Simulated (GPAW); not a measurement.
# Energy mapping worked by hand: MnSe

Aim: get Heisenberg couplings of MnSe from the energies of collinear orders, with pencil and paper, and test them on an order left out of the fit.

Main program and level: GPAW 26.7.0; PBE with U = 4 eV on Mn d; plane waves with GPAW's PAW setups, scalar-relativistic.

The database entry behind the starting cell differs from later determinations by our own check (about 0.4 % short), so it need not match the best structure at ambient conditions.

## Step 1: Set-up

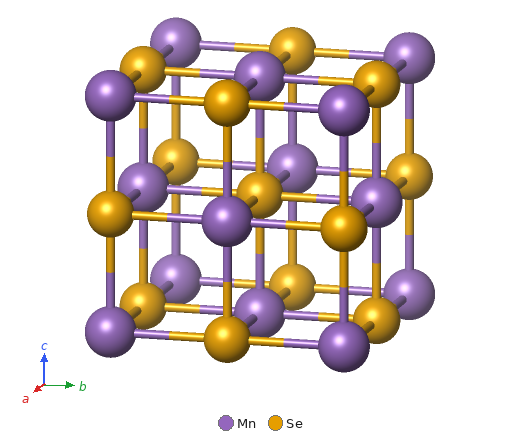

The cell as given, slightly off an axis (manganese purple, selenium orange). This picture shows the conventional cell, with its axes. Some periodic images of atoms are drawn too.

## Step 2: The parallel order

All energies count from this run. A Hubbard U of customary size acts on the open shell; it was not fitted to this crystal.

The input, order1.py:

```python
import json
import numpy as np
from ase import Atoms
from ase.parallel import paropen, parprint
from gpaw import GPAW

atoms = Atoms(['Mn', 'Se'],
    cell=[[0.0, 2.72, 2.72],
         [2.72, 0.0, 2.72],
         [2.72, 2.72, 0.0]],
    scaled_positions=[[0.0, 0.0, 0.0],
         [0.5, 0.5, 0.5]],
    pbc=True,
    magmoms=[4.5, 0.0])
atoms.calc = GPAW(mode={'name': 'pw', 'ecut': 550},
    xc='PBE',
    kpts={'size': (8, 8, 8), 'gamma': True},
    occupations={'name': 'fermi-dirac', 'width': 0.05},
    convergence={'density': 1e-05, 'energy': 1e-05},
    maxiter=200,
    setups={'Mn': ':d,4.0'},
    symmetry={'tolerance': 1e-4},
    txt='order1.txt')
e = atoms.get_potential_energy(force_consistent=True)
res = {'free_energy': e, 'energy_sigma0': atoms.get_potential_energy(), 'fermi_energy': atoms.calc.get_fermi_level()}
res['moments'] = atoms.get_magnetic_moments().tolist()
res['total'] = atoms.get_magnetic_moment()
parprint('site moments (muB):', np.round(res['moments'], 3))
parprint(f"total moment: {res['total']:.3f} muB")
parprint(f'free energy: {e:.6f} eV')
atoms.calc.write('order1.gpw')
n = atoms.calc.get_pseudo_density()
up, down = (atoms.calc.get_pseudo_density(spin=i) for i in (0, 1))
np.savez('grids.npz', density=n, spin=up - down)
with paropen('results.json', 'w') as f:
    json.dump(res, f)
```

Started as:

```console
$ OMP_NUM_THREADS=1 mpirun -n 4 gpaw python order1.py > order1.log
```

Output:

```text
site moments (muB): [4.511 0.054]
total moment: 5.000 muB
free energy: -13.355407 eV

--- order1.txt ---
Input parameters:
  mode=PW(ecut=550),
  convergence={'density': 1e-05, 'energy': 1e-05},
  kpts=MonkhorstPack(size=(8, 8, 8), gamma=True),
  maxiter=200,
  occupations=Occupations(name='fermi-dirac', width=0.05),
  setups={'Mn': ':d,4.0'},
  symmetry=Symmetry(tolerance=0.0001),
  xc=XC(name='PBE')

[...]
|         14 |        15.051 |     0.000 |        17.154 |     0.000 |
|         15 |        15.051 |     0.000 |        17.154 |     0.000 |
|         16 |        15.051 |     0.000 |        17.154 |     0.000 |

Gap: 0.354 eV
Transition (v -> c):
  (s=0, k=28, n=12, [0.50, 0.50, 0.50]) -> (s=0, k=24, n=13, [0.50, 0.50, 0.00])
Direct/indirect transitions are different
Direct gap: 2.252 eV
Transition at: (s=1->0, k=0, n=7, [0.00, 0.00, 0.00])

[key lines of the parts left out:]
Free energy:     -13.355407
Converged in 10 steps
dipole moment: (-11.898362, -11.898362, -11.898362)  # |e|*Ang
Fermi level: 7.055
```

Run time: 16 s. Hardware: 4 MPI ranks of Arm Neoverse N1, shared host; peak memory 0.67 GiB.

Spin moment in the augmentation sphere by atom:

```csv
atom,spin moment in the augmentation sphere (μB)
Mn1,4.51
Se2,0.05
```

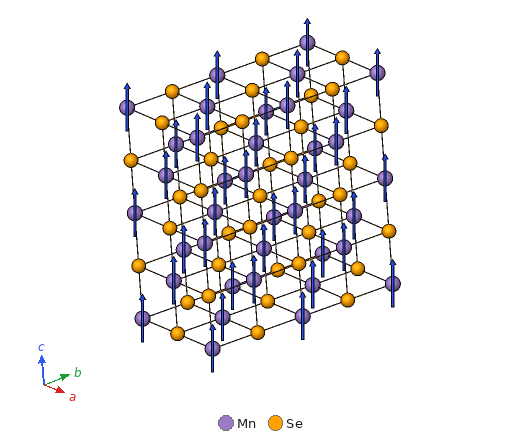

Spin moment in the augmentation sphere as arrows, the longest 4.51 μB. Up and down stand for the sign. Arrows give size and sign along the axis of quantisation, drawn up and down the page. 1×2×2 conventional cells are drawn. Some periodic images of atoms are drawn too.

Numbers from this step:

```yaml
magnetization: 5.000 μB
final_state: ferromagnetic
```

After 10 cycles the largest moment stands at 4.51 μB.

## Step 3: The orders used for the fit

The other orders were run with the same settings, on meshes that hold the same points. Free energies (smearing 0.05 eV, its entropy term included) are divided by the number of Mn atoms; q is in fractions of the reciprocal vectors of the first run's cell.

```csv
order,atoms,mesh,free energy (eV),eV per Mn,largest moment (μB)
F +,2,8×8×8,-13.3554,-13.3554,4.51
"AF q=(0,1/2,1/2) +-",4,8×4×8,-26.7362,-13.3681,4.49
```

## Step 4: Counting neighbours

With E = −Σ J e_i·e_j over ordered pairs of unit vectors, turning a neighbour from parallel to opposed costs 2J a Mn atom. So an order lies 2 Σ n J over the parallel one, n being the opposed neighbours in each shell.

```csv
shell,distance (Å),neighbours,"opposed in AF q=(0,1/2,1/2) +-","opposed in AF q=(0,0,1/2) +-"
J1,3.85,12,8,6
J2,5.44,6,0,6
```

Only J1 is kept.

## Step 5: Solving

```
2 × 8 × J1 = -12.69 meV    (AF q=(0,1/2,1/2) +-)
J1 = -0.79 meV
```

## Step 6: The test

The couplings now give the orders that were left out:

```
2 × 6 × (-0.79) = -9.48 meV    (AF q=(0,0,1/2) +-)
```

The runs themselves:

```csv
order,atoms,mesh,free energy (eV),eV per Mn,largest moment (μB),over the parallel order (meV),foretold (meV)
"AF q=(0,0,1/2) +-",4,8×8×4,-26.7913,-13.3956,4.43,-40.22,-9.48
```

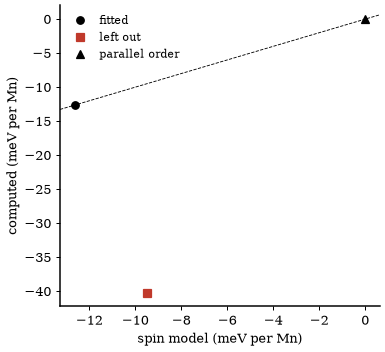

Computed energies of the orders against the model; the dashed line marks agreement.

## Step 7: One more shell

The miss asks for the next shell, which takes one more order into the fit and leaves none for a test.

```
2 × 8 × J1 = -12.69 meV    (AF q=(0,1/2,1/2) +-)
2 × 6 × J1 + 2 × 6 × J2 = -40.22 meV    (AF q=(0,0,1/2) +-)
J1 = -0.79 meV
J2 = -2.56 meV
```

## Step 8: What came out

- J1 (Mn–Mn at 3.85 Å): -0.79 meV
- largest miss on the orders left out: 31 meV
- J1 with 2 shells: -0.79 meV
- J2 with 2 shells: -2.56 meV

**Reading.** The model misses the order left out by 31 meV, 76 % of the span of the orders, so it fails: these couplings alone don't describe the crystal. With the next shell added the couplings are J1 = -0.79 and J2 = -2.56 meV, untested. The first dropped shell that the test feels is J2 at 5.44 Å. The site moments spread by 1.8 % over the orders. The couplings are effective ones: further shells with opposed neighbours are folded into them or show in the miss. No mean-field temperature is given: it needs a model that holds, an unfrustrated order and couplings in all three dimensions.

[Logs and program files are shortened in this print: banners, set-up blocks, solver, clock and traceback lines can be left out without a mark of their own.]

[Logs are printed without paths, hosts, clocks, repeated set-up lines and the standing remarks that a program may print on its own settings, such as how far it seeks lower states.]

[Hosts, paths, dates, database ids (printed as entryN), source tags and the programs' standing remarks are cut or masked in the printed files.]

[Where a cell is said to come from a database of computed structures, the database is the Materials Project.]
